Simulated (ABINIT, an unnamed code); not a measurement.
# CaC2 (C2/c): G0W0 with ABINIT, start to end, part 2 of 2

How does a plane-wave GW calculation on CaC2 (C2/c) run from the first input to the gap?

ABINIT 10.8.3; PBEsol and many-body steps on it, plane waves. Known limits of the many-body steps: not at the basis limit; coarse k mesh.

So far. Step 2 (Ground state): The gap is indirect, with the least direct gap 0.68 eV higher. Step 3 (Empty states on the mesh, 4×4×2 mesh, 336 bands): On this mesh the gap is 1.892 eV.

**4. Screening, 4×4×2 mesh, 306 bands, screening to 217.7 eV**

The RPA dielectric matrix is built and inverted for each q.

This step: RPA screening on PBEsol, plane waves, norm-conserving pseudopotentials.

Contents of run.abi:

```
acell 3*1.0 Angstrom
rprim 
  3.297827767800 -2.081286146600 0.000000000000
  3.297827767800 2.081286146600 0.000000000000
  -2.197991370000 0.000000000000 7.049379776000
ntypat 2
znucl 20 6
natom 6
typat 1 1 2 2 2 2
xred 
  0.174515950000 0.825484050000 0.750000000000
  0.825484050000 0.174515950000 0.250000000000
  0.420705100000 0.139672800000 0.560116910000
  0.860327200000 0.579294900000 0.939883090000
  0.139672800000 0.420705100000 0.060116910000
  0.579294900000 0.860327200000 0.439883090000
pp_dirpath "pseudos"
pseudos "Ca.upf, C.upf"
ecut 37
ngkpt 4 4 2
nshiftk 1
shiftk 0 0 0
kptopt 1
chksymbreak 0
istwfk *1
occopt 1
irdwfk 1
optdriver 3
nband 306
ecuteps 8
inclvkb 2
awtr 1
symchi 1
indata_prefix "in"
outdata_prefix "out"
tmpdata_prefix "tmp"
```

The run is started by

```
> OMP_NUM_THREADS=1 mpirun -n 8 abinit run.abi > log
```

Numbers of over 12 decimals in the logs are rounded to 6 here.

Log:

```text
.Version 10.8.3 of ABINIT. v10.8.2 released Aug 2026.

 Symmetries : space group C2/c (# 15); Bravais mC (1-face-center monocl.)
[... echo of the input left out ...]
== DATASET  1 ==================================================================
-   mpi_nproc: 8, omp_nthreads: 1 (-1 if OMP is not activated)

--- !DatasetInfo
iteration_state: {dtset: 1, }
dimensions: {natom: 6, nkpt: 14, mband: 306, nsppol: 1, nspinor: 1, nspden: 1, mpw: 7050, }
cutoff_energies: {ecut:  37.0, pawecutdg:  -1.0, }
electrons: {nelect:   3.60000000E+01, charge:   0.00000000E+00, occopt:   1.00000000E+00, tsmear:   1.00000000E-02, }

 SCREENING: Calculation of the susceptibility and dielectric matrices

 Based on a program developped by R.W. Godby, V. Olevano, G. Onida, and L. Reining.
 Incorporated in ABINIT by V. Olevano, G.-M. Rignanese, and M. Torrent.
.Using double precision arithmetic ; gwpc =  8

[... cell and pseudopotentials left out ...]
--------------------------------------------------------------------------------

 ==== K-mesh for the wavefunctions ====
 Number of points in the irreducible wedge :    14
[... list of points left out ...]
 Together with  4 symmetry operations and time-reversal symmetry
 yields    32 points in the full Brillouin Zone.

 ==== Q-mesh for the screening function ====
 Number of points in the irreducible wedge :    14
[... list of points left out ...]
 Together with  4 symmetry operations and time-reversal symmetry
 yields    32 points in the full Brillouin Zone.

 setmesh: FFT mesh size selected  =    30x   30x   54
          total number of points  =        48600

 vcoul_init : cutoff-mode = AUXILIARY_FUNCTION
 q-points for optical limit:   1
     1)      0.000010    0.000020    0.000030

- screening: taking advantage of time-reversal symmetry
- Maximum band index for partially occupied states nbvw = 18
- Remaining bands to be divided among processors   nbcw = 288
- Number of bands treated by each node ~36

 Number of electrons calculated from density =   36.0000; Expected =   36.0000
 average of density, n =  0.055127
 r_s =    1.6300
 omega_plasma =   22.6484 [eV]

 calculating chi0 at frequencies [eV] :
  1    0.000000E+00    0.000000E+00
  2    0.000000E+00    2.264844E+01

--------------------------------------------------------------------------------
  q-point number  1        q = ( 0.000000, 0.000000, 0.000000) [r.l.u.]
--------------------------------------------------------------------------------
[... chi0 elements left out ...]
 For q-point:  0.000010 0.000020 0.000030
  dielectric constant =   3.8398
  dielectric constant without local fields =   4.6519

  Average fulfillment of the sum rule on Im[epsilon] for q-point    1 :     82.11  [%]
[... wings left out ...]
  q-point number  2        q = ( 0.250000, 0.000000, 0.000000) [r.l.u.]
--------------------------------------------------------------------------------
[... chi0 elements left out ...]
  Average fulfillment of the sum rule on Im[epsilon] for q-point    2 :     84.50  [%]

 [... 12 further q-points ...]
```

Numbers from this step:

* ε∞ with local fields, on this mesh, along the program's q direction: 3.840
* the same without local fields: 4.652
* plasma frequency: 22.65 eV
* plane waves in the screening matrix: 695

Local fields lower ε∞ by 17 %. On a Γ-centred mesh this coarse the value itself is usually too large, while a short band sum pulls it down.

**5. Self-energy, 4×4×2 mesh, 306 bands, screening to 217.7 eV**

The self-energy is evaluated for the states that the input lists, and the levels follow from it, in one-shot runs by the linearised quasiparticle equation.

This step: G0W0 on PBEsol, plane waves, norm-conserving pseudopotentials.

Changes to run.abi since step 4:

```diff
@@ -27,8 +27,19 @@
 irdwfk 1
-optdriver 3
+optdriver 4
 nband 306
+gwcalctyp 0
+ecutsigx 37
+symsigma 1
+nkptgw 3
+kptgw 
+  -0.2500000000 0.2500000000 0.0000000000
+  0.5000000000 0.5000000000 0.0000000000
+  0.0000000000 0.0000000000 0.0000000000
+bdgw 
+  17 20
+  17 20
+  17 20
 ecuteps 8
-inclvkb 2
-awtr 1
-symchi 1
+irdscr 1
+ppmodel 1
 indata_prefix "in"
```

Log:

```text
.Version 10.8.3 of ABINIT. v10.8.2 released Aug 2026.

 Symmetries : space group C2/c (# 15); Bravais mC (1-face-center monocl.)
[... echo of the input left out ...]
== DATASET  1 ==================================================================
-   mpi_nproc: 8, omp_nthreads: 1 (-1 if OMP is not activated)

--- !DatasetInfo
iteration_state: {dtset: 1, }
dimensions: {natom: 6, nkpt: 14, mband: 306, nsppol: 1, nspinor: 1, nspden: 1, mpw: 7050, }
cutoff_energies: {ecut:  37.0, pawecutdg:  -1.0, }
electrons: {nelect:   3.60000000E+01, charge:   0.00000000E+00, occopt:   1.00000000E+00, tsmear:   1.00000000E-02, }

 SIGMA: Calculation of the GW corrections

 Based on a program developped by R.W. Godby, V. Olevano, G. Onida, and L. Reining.
 Incorporated in ABINIT by V. Olevano, G.-M. Rignanese, and M. Torrent.
.Using double precision arithmetic ; gwpc =  8

[... cell and pseudopotentials left out ...]
--------------------------------------------------------------------------------

 ==== K-mesh for the wavefunctions ====
 Number of points in the irreducible wedge :    14
[... list of points left out ...]
 Together with  4 symmetry operations and time-reversal symmetry
 yields    32 points in the full Brillouin Zone.

 ==== Q-mesh for screening function ====
 Number of points in the irreducible wedge :    14
[... list of points left out ...]
 Together with  4 symmetry operations and time-reversal symmetry
 yields    32 points in the full Brillouin Zone.

 vcoul_init : cutoff-mode = AUXILIARY_FUNCTION
 q-points for optical limit:   1
     1)      0.000010    0.000020    0.000030
 setmesh: FFT mesh size selected  =    45x   45x   80
          total number of points  =       162000

 Number of electrons calculated from density =   36.0000; Expected =   36.0000
 average of density, n =  0.055127
 r_s =    1.6300
 omega_plasma =   22.6484 [eV]

 === KS Band Gaps ===
  >>>> For spin  1
   Minimum direct gap =   2.5918 [eV], located at k-point      :   0.5000  0.5000  0.0000
   Fundamental gap    =   1.8920 [eV], Top of valence bands at :  -0.2500  0.2500  0.0000
                                       Bottom of conduction at :   0.5000  0.5000  0.0000
 SIGMA fundamental parameters:
 PLASMON POLE MODEL  1
 number of plane-waves for SigmaX                 7007
 number of plane-waves for SigmaC and W            695
 number of plane-waves for wavefunctions          7007
 number of bands                                   306
 number of independent spin polarizations            1
 number of spinorial components                      1
 number of k-points in IBZ                          14
 number of q-points in IBZ                          14
 number of symmetry operations                       4
 number of k-points in BZ                           32
 number of q-points in BZ                           32
 number of frequencies for dSigma/dE                 9
 frequency step for dSigma/dE [eV]                0.25
 number of omega for Sigma on real axis              0
 max omega for Sigma on real axis  [eV]           0.00
 zcut for avoiding poles [eV]                     0.10

 EPSILON^-1 parameters (SCR file):
 dimension of the eps^-1 matrix on file            695
 dimension of the eps^-1 matrix used               695
 number of plane-waves for wavefunctions          7007
 number of bands                                   306
 number of q-points in IBZ                          14
 number of frequencies                               2
 number of real frequencies                          1
 number of imag frequencies                          1

 matrix elements of self-energy operator (all in [eV])

 Perturbative Calculation

--- !SelfEnergy_ee
iteration_state: {dtset: 1, }
kpoint     : [  -0.250,    0.250,    0.000, ]
spin       : 1
KS_gap     :    4.182
QP_gap     :    6.382
Delta_QP_KS:    2.200
data: !SigmaeeData |
     Band     E0 <VxcDFT>   SigX SigC(E0)      Z dSigC/dE  Sig(E)    E-E0       E
       17   2.215 -14.219 -18.194   2.666   0.775  -0.291 -15.233  -1.014   1.201
       18   2.598 -14.613 -18.591   2.730   0.774  -0.291 -15.579  -0.966   1.631
       19   6.780 -12.227  -6.836  -3.859   0.806  -0.241 -10.993   1.233   8.013
       20   7.168 -12.344  -6.782  -4.018   0.804  -0.243 -11.103   1.242   8.410

--- !SelfEnergy_ee
iteration_state: {dtset: 1, }
kpoint     : [   0.500,    0.500,    0.000, ]
spin       : 1
KS_gap     :    2.592
QP_gap     :    4.696
Delta_QP_KS:    2.104
data: !SigmaeeData |
     Band     E0 <VxcDFT>   SigX SigC(E0)      Z dSigC/dE  Sig(E)    E-E0       E
       17   1.801 -14.042 -18.383   2.978   0.771  -0.296 -15.094  -1.052   0.749
       18   1.898 -13.829 -18.124   2.891   0.774  -0.292 -14.916  -1.087   0.811
       19   4.490 -10.608  -6.083  -3.285   0.820  -0.220  -9.591   1.017   5.507
       20   7.751 -12.469  -6.935  -4.006   0.800  -0.251 -11.247   1.223   8.973

--- !SelfEnergy_ee
iteration_state: {dtset: 1, }
kpoint     : [   0.000,    0.000,    0.000, ]
spin       : 1
KS_gap     :    3.505
QP_gap     :    5.769
Delta_QP_KS:    2.264
data: !SigmaeeData |
     Band     E0 <VxcDFT>   SigX SigC(E0)      Z dSigC/dE  Sig(E)    E-E0       E
       17   2.054 -13.902 -17.963   2.769   0.775  -0.290 -14.904  -1.002   1.052
       18   2.194 -13.944 -16.710   1.472   0.781  -0.281 -14.954  -1.010   1.184
       19   5.699 -11.718  -6.543  -3.634   0.814  -0.229 -10.464   1.254   6.953
       20   6.553 -12.815  -7.266  -3.799   0.807  -0.239 -11.402   1.413   7.966

== END DATASET(S) ==============================================================
================================================================================

 -outvars: echo values of variables after computation  --------
           etotal      0.0000000000E+00
            nband         306
             nkpt          14
          spgroup          15
 [... the other variables as echoed above ...]

 Calculation completed.
```

This step gave:

```yaml
g0w0_gap_on_the_points_computed: 3.876 eV
starting_gap_on_the_mesh: 1.892 eV
k_of_the_valence_top: -0.25, 0.25, 0
k_of_the_conduction_bottom: 0.5, 0.5, 0
z_at_the_valence_top: 0.774
z_at_the_conduction_bottom: 0.82
least_direct_g0w0_gap_on_the_computed_points: 4.696 eV
```

The gap on the mesh goes from 1.89 eV to 3.88 eV, a correction of +1.98 eV. The start differs from the 1.92 eV found before because the two sample other k points.

Limits: finite bands, cutoff and mesh; coarse k mesh. v1 is the top filled band, c1 the lowest empty one. Levels before and after the correction, in eV, zero at the valence-band top of each column:

```csv
,conduction bottom,valence top
Kohn-Sham,1.89,0.00
G0W0,3.88,0.00
```

```csv
,level,energy (eV)
Kohn-Sham,(-0.25 0.25 0) v2,-0.383
Kohn-Sham,(-0.25 0.25 0) v1,0.000
Kohn-Sham,(-0.25 0.25 0) c1,4.182
Kohn-Sham,(-0.25 0.25 0) c2,4.570
Kohn-Sham,(0.5 0.5 0) v2,-0.797
Kohn-Sham,(0.5 0.5 0) v1,-0.700
Kohn-Sham,(0.5 0.5 0) c1,1.892
Kohn-Sham,(0.5 0.5 0) c2,5.153
G0W0,(-0.25 0.25 0) v2,-0.430
G0W0,(-0.25 0.25 0) v1,0.000
G0W0,(-0.25 0.25 0) c1,6.382
G0W0,(-0.25 0.25 0) c2,6.779
G0W0,(0.5 0.5 0) v2,-0.882
G0W0,(0.5 0.5 0) v1,-0.820
G0W0,(0.5 0.5 0) c1,3.876
G0W0,(0.5 0.5 0) c2,7.342
```

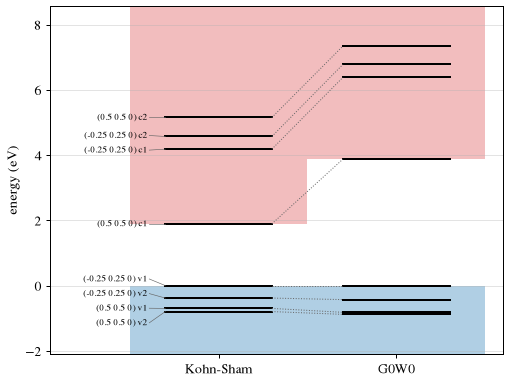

Levels before and after the correction. Shaded: valence and conduction bands.

**7. Results**

| Item | Value |
| --- | --- |
| PBEsol gap | 1.92 eV, indirect |
| G0W0 gap on the mesh | 3.88 eV |
| GW settings | 4×4×2 mesh, 306 bands, screening to 217.7 eV, Godby-Needs plasmon pole |
| known limits | not at the basis limit; coarse k mesh |

In words: G0W0 moves the gap on the mesh from 1.89 eV to 3.88 eV (+1.98 eV), with Z of 0.77 and 0.82 at the edges. Local fields lower the RPA ε∞ on this mesh from 4.65 to 3.84; a Γ-centred mesh this coarse tends to raise both, most where the direct gap is narrow, while a short band sum lowers them. Only 3 of the mesh's irreducible points were corrected, so a valley elsewhere could overtake. Bands and cutoff are finite, so the gap is not at the basis limit. The miss can reach some tenths of an eV and take either sign; the mesh is an error of its own. In the G0W0 run levels were corrected at 3 k points alone, so a gap called «on the mesh» is the least over those, and an edge elsewhere would be missed. The 4×4×2 mesh is coarse for this cell, which bears on the long-range parts of exchange and screening.

[Paths, hosts, dates, memory and timing lines, banners, echoed tables and standing remarks are left out of the program output.]

[Logs are printed without paths, hosts, clocks, repeated set-up lines and the standing remarks that a program may print on its own settings, such as how far it seeks lower states.]

[Runs of the session that timed out or met a known fault of the program may be left out.]

[Hosts, paths, dates, database ids (printed as entryN), source tags and the programs' standing remarks are cut or masked in the printed files.]

[G0W0 gaps are taken among the corrected bands and points alone; a level outside them can change the order at an edge.]

[Where the unnamed code stands beside ABINIT at settings called matched, ABINIT's density can come from a denser mesh and the files from another edition; pairs whose starting gaps differed by over 0.03 eV were left out, so agreement reads better than it is.]
